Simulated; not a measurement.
Single-point calculation, with input and output: C₄H₁₁AlO

C₄H₁₁AlO (AlMe2(OEt)), multiplicity 3, computed with UKS PBE0-D4/def2-TZVP.

The geometry comes from this level: r2SCAN-D4/def2-SVP.

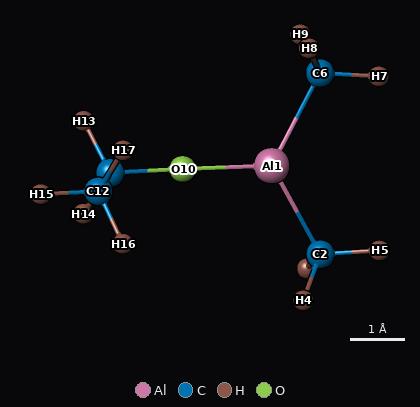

Fig. 1: The structure (ball-and-stick view, seen at a tilt; atoms are numbered from 1 in the order of the input). Sticks mark near contacts. Bond lengths as drawn: Al–C 1.95 Å, Al–O 1.69 Å, C–C 1.52 Å, C–H 1.10 to 1.11 Å and C–O 1.39 Å.

The input
```yaml
crystal:
  periodic: [false, false, false]
  atoms:
    - {symbol: Al, position_ang: [0.543831, 0.934420, 0.250714]}
    - {symbol: C, position_ang: [2.425271, 0.732021, 0.736783]}
    - {symbol: H, position_ang: [3.074620, 0.885174, -0.144341]}
    - {symbol: H, position_ang: [2.648272, -0.283777, 1.105777]}
    - {symbol: H, position_ang: [2.754332, 1.450693, 1.505571]}
    - {symbol: C, position_ang: [-0.540294, 2.493578, 0.709977]}
    - {symbol: H, position_ang: [-0.020094, 3.207040, 1.370178]}
    - {symbol: H, position_ang: [-1.479728, 2.199677, 1.210011]}
    - {symbol: H, position_ang: [-0.841287, 3.047553, -0.197201]}
    - {symbol: O, position_ang: [-0.180591, -0.294294, -0.649694]}
    - {symbol: C, position_ang: [-0.795428, -1.342581, -1.315424]}
    - {symbol: C, position_ang: [-1.368671, -2.363016, -0.345263]}
    - {symbol: H, position_ang: [-1.607431, -0.955401, -1.964361]}
    - {symbol: H, position_ang: [-0.068675, -1.842380, -1.987952]}
    - {symbol: H, position_ang: [-1.855144, -3.191147, -0.885426]}
    - {symbol: H, position_ang: [-0.571665, -2.784689, 0.288104]}
    - {symbol: H, position_ang: [-2.117307, -1.892870, 0.312547]}
basis:
  gaussian: {orbitals: def2-TZVP}
magnetization: {spin_polarized: true, initial_magnetization: 2}
hamiltonian: {xc: pbe0, dispersion: d4}
scf: {omitted_lower_state_checks: [starts]}
output: {orbitals: {seedname: orbitals}}
```

Launch command:
```bash
dft run in.yaml --threads 4 --pin off --events-out ev --progress --plain --max-ram 4787MiB
```

Output
```
Functional definition: PBE0
  name "PBE0"
  cite "Adamo & Barone, J. Chem. Phys. 110, 6158 (1999) doi:10.1063/1.478522"
  cite "Perdew, Burke & Ernzerhof, Phys. Rev. Lett. 77, 3865 (1996) doi:10.1103/PhysRevLett.77.3865"
  parent pbe
  parameter a = 0.25
  parameter kappa = 0.804
  parameter beta = 0.06672455060314922
  exchange = (1 - a)*pbe_x(kappa = kappa, mu = beta*pi^2/3) + a*exact_x
  correlation = pbe_c(beta = beta)
these checks for a lower state are left out or cut short: starts
1634 factors; their error is unknown
mean field evaluation 1: about -12942.2354 eV, gradient 6.1e1 eV
mean field evaluation 2: about -12932.8322 eV, gradient 6.9e1 eV
mean field evaluation 4: about -12958.0792 eV, gradient 1.6e1 eV
mean field evaluation 8: about -12959.4392 eV, gradient 7.8e-1 eV
mean field evaluation 16: about -12959.8108 eV, gradient 1.8e0 eV
mean field -12959.83534222 eV, -476.2651643347 hartree, gradient 1.7e-5 eV, S^2 2.006294; 0 other end points of the search recorded, 0 dependent functions left out
reference -12959.83538720 eV, -476.2651659876 hartree; 29, 27 occupied and 229, 231 virtual orbitals, 1634 factors
Total energy: -12960.08844579 eV, -476.2744657192 hartree
Checks for a lower state left out: starts
```

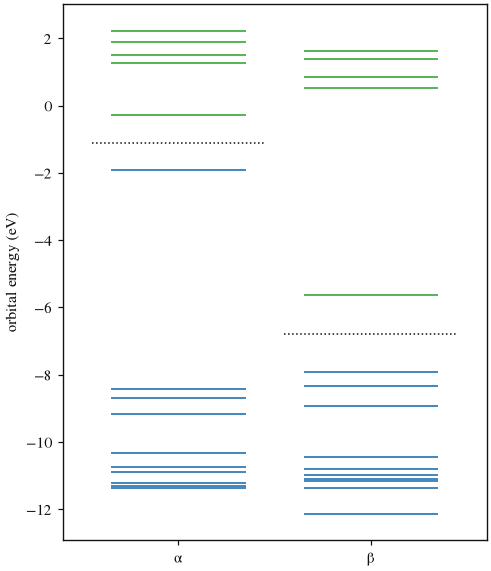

Fig. 2: Orbital energies near the frontier for α and β spins; the dotted line parts filled from empty levels, and levels within 0.02 eV of each other stand side by side. α: highest filled −1.92 eV, lowest empty −0.28 eV, 1.64 eV apart; β: highest filled −7.93 eV, lowest empty −5.63 eV, 2.30 eV apart.

Summary

| quantity | value |
| --- | --- |
| outcome | converged |
| total energy | −12960.0884 eV |
| mean-field energy | −12959.8354 eV |
| dispersion energy | −0.2531 eV |
| ⟨S²⟩ | 2.006 |
| SCF solution under orbital rotations | stable |
| HOMO (either spin) | −1.92 eV |
| LUMO (either spin) | −5.63 eV |
| hardware | 4 threads of Arm Neoverse V2, 23 GiB of memory available, shared host |
| wall time | 13 s (CPU time 49 s) |
| peak memory | 0.99 GiB |
